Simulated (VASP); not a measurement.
# Electron bands of Nb₂CAs

Nb₂CAs (space group P6₃/mmc, No. 194), with a = 3.265 Å and c = 11.605 Å. The plot shows bands calculated in VASP with the LDA functional (10 × 10 × 3 k-points). Dots are the computed points. Zero is the Fermi level.

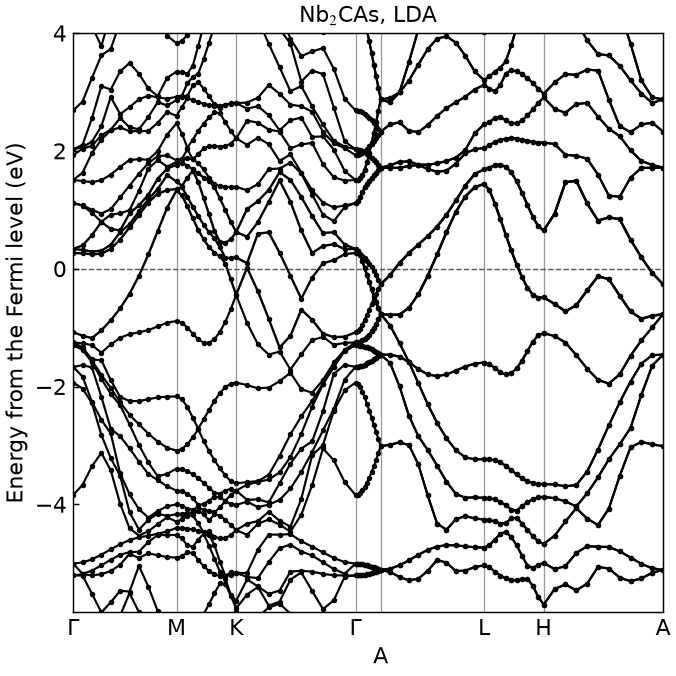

There is no gap: four bands pass through the Fermi level on the path. The lowest of them runs from −1.33 eV between K and Γ (about 36 % of the way from K) to 1.44 eV at L. Another, higher up, runs from −0.85 eV between A and H (about 18 % of the way from A) to 1.44 eV at L. The run leaves out spin–orbit coupling, which splits some of these bands by up to a few tenths of an eV. The structure is taken as given: this run doesn't tell whether it is the form that the compound takes at room conditions.

Run time: 64 s on 8 MPI ranks of Intel Xeon 6975P-C (Granite Rapids), shared host (VASP, SCF and bands, LDA, Nb2AsC, 8 atoms, k-mesh 10×10×3, cutoff 520 eV).
